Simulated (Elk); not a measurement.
# Density of states of CaFe₂As₂, spin by spin

CaFe₂As₂ (space group Fmmm, No. 69), a = 5.488 Å, b = 5.495 Å and c = 11.802 Å. Computed with PBE in Elk (8 × 8 × 8 k-points). The cell is a computed one from the Materials Project. Zero is the Fermi level. The minority spin is drawn downwards.

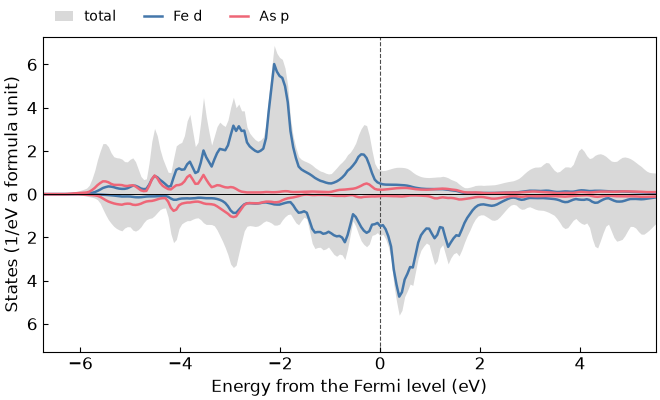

The majority spin holds 4.91 more electrons a formula unit than the minority spin, so the spin moment is 4.91 μB. At the Fermi level the majority spin has 1.1 and the minority spin 1.9 states per eV and formula unit, 1.7 times as many in the minority spin. Centres of the Fe d states: −2.0 eV for the majority spin and 0.2 eV for the minority spin, so exchange splits them by 2.2 eV. Of the few simple magnetic orders tried, parallel moments have the lowest energy. That alone doesn't make CaFe₂As₂ a ferromagnet, since spirals and orders with longer periods weren't among them. The curves by orbital count only what lies inside spheres round the atoms.

Cost of the run (Elk, PBE, LAPW, spin-polarised, CaFe2As2, 5 atoms, k-mesh 8×8×8): 3.4 min of wall time on 4 threads of Arm Neoverse V1, shared host.
